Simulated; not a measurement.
A series of runs on SiO2 (Cristobalite).

The database entry behind the starting cell lists a temperature of 340 K, so it need not match the best structure at ambient conditions.

The structure is tetragonal, space group P4_12_12 (No. 92). The conventional cell has a = 4.982 Å, b = 4.982 Å, c = 6.963 Å, α = 90.00°, β = 90.00°, γ = 90.00°. Nearest to Si lie 4 O at 1.60 to 1.61 Å. Nearest to O lie 2 Si at 1.60 to 1.61 Å. Farther neighbours and most contacts between anions are not listed.

```
Si O
1.0
     4.98200    0.00000    0.00000
     0.00000    4.98200    0.00000
     0.00000    0.00000    6.96300
Si O
4 8
Direct
  0.29897 0.29897 0.00000
  0.20103 0.79897 0.25000
  0.70103 0.70103 0.50000
  0.79897 0.20103 0.75000
  0.23989 0.10347 0.17813
  0.39653 0.73989 0.42813
  0.76011 0.89653 0.67813
  0.60347 0.26011 0.92813
  0.73989 0.39653 0.57187
  0.89653 0.76011 0.32187
  0.26011 0.60347 0.07187
  0.10347 0.23989 0.82187
```

The cell and positions come from the Crystallography Open Database and are kept as given unless a step says otherwise.

Gaps on one mesh (2×2×2 mesh, 720 empty bands, screening to 150 eV, PAW set soft_1 files) as the start is changed. Program: an electronic-structure code.

```tsv
run	exact-exchange fraction	start gap (eV)	G0W0 gap (eV)
PBE	0	5.764	8.764
PBE with 5 % exact exchange	0.05	6.269	8.975
PBE with 20 % exact exchange	0.2	7.797	9.545
PBE with 30 % exact exchange	0.3	8.828	9.881
PBE with 90 % exact exchange	0.9	15.163	11.392
```

Q: Fit the last column against the exact-exchange fraction by a straight line and predict the withheld run, PBE with 50 % exact exchange (exact-exchange fraction = 0.5). How good is the prediction?

Least squares: the means are x = 0.29 and y = 9.712 eV; Σ(x − x̄)(y − ȳ) = 1.493 and Σ(x − x̄)² = 0.522, so the slope is 2.861.

G0W0: 8.882 +2.8609 x eV, with an r.m.s. residual of 0.099 eV. It predicts 10.312 eV; the run gave 10.468 eV, a miss of +0.156 eV, 6 % of the range of the series. The prediction is good.

With all rows in place the slope between neighbours lies between +2.311 and +4.224, so the series is no line and its intercept is not to be trusted.

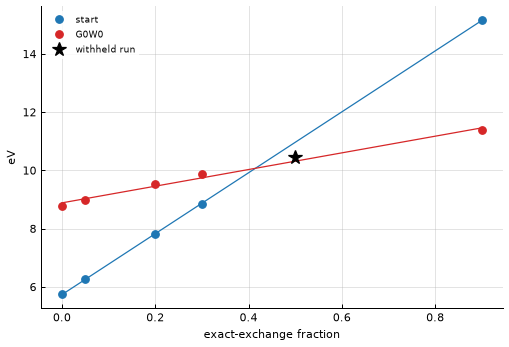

The fit and the withheld run.

The start's gap rises by 10.46 eV per unit and the G0W0 gap by 2.86 eV, 27 % of it: G0W0 removes part of the dependence on its start, not all.

Limits: not at the basis limit; coarse k mesh.

Measured cost of this study's runs, whether or not they are used above (G0W0, SiO2, 12 atoms, k-mesh 2×2×2, cutoff 420 eV, 720 empty bands, screening cutoff 150 eV, contour deformation), all on 1 × NVIDIA H100 80GB HBM3 (shared by up to 6 runs) with 2 threads of AMD EPYC 7R13 (Zen 3), shared host:

| level | runs | wall time |
| --- | --- | --- |
| PBE | 1 | 14 s |
| PBE-type hybrid | 5 | 42 to 66 s each |

[Paths, hosts, dates, memory and timing lines, banners, echoed tables and standing remarks are left out of the program output.]

[Logs are printed without paths, hosts, clocks, repeated set-up lines and the standing remarks that a program may print on its own settings, such as how far it seeks lower states.]

[Runs of the session that timed out or met a known fault of the program may be left out.]

[Cells called generated may have been cut or substituted from an entry of the Crystallography Open Database or the Materials Project.]

[Hosts, paths, dates, database ids (printed as entryN), source tags and the programs' standing remarks are cut or masked in the printed files.]
